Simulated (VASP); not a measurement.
# The band structure of BN

BN, hexagonal, space group P6₃mc (No. 186), with a = 2.542 Å and c = 4.205 Å. These bands were calculated in VASP with the PBE functional (10 × 10 × 5 k-points). Zero is the top of the valence band.

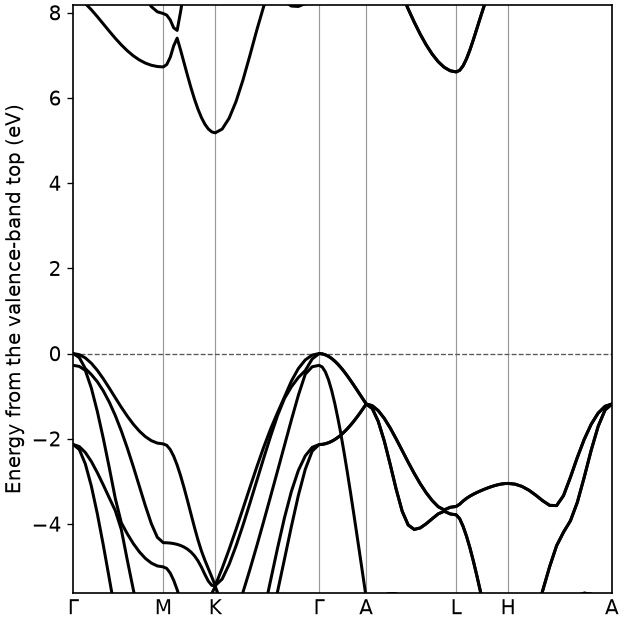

Along this path the valence-band top lies at Γ and the conduction-band bottom at K. The gap between them is 5.18 eV and indirect; the smallest vertical gap is 8.30 eV, between Γ and M (about 20 % of the way from Γ). Gaps from PBE tend to fall short of measured ones, often by a third or more.

| point | highest filled (eV) | lowest empty (eV) | difference (eV) |
| --- | --- | --- | --- |
| Γ | 0.00 | 8.39 | 8.39 |
| M | −2.12 | 6.73 | 8.85 |
| K | −5.45 | 5.18 | 10.62 |
| A | −1.18 | 9.53 | 10.71 |
| L | −3.59 | 6.61 | 10.20 |
| H | −3.05 | 9.36 | 12.41 |

Some of these levels lie outside the frame of the plot.

Run time: 7.2 s on 4 MPI ranks of Intel Xeon 6975P-C (Granite Rapids), shared host (VASP, SCF and bands, PBE+D3(BJ), BN, 4 atoms, k-mesh 10×10×5, cutoff 520 eV).
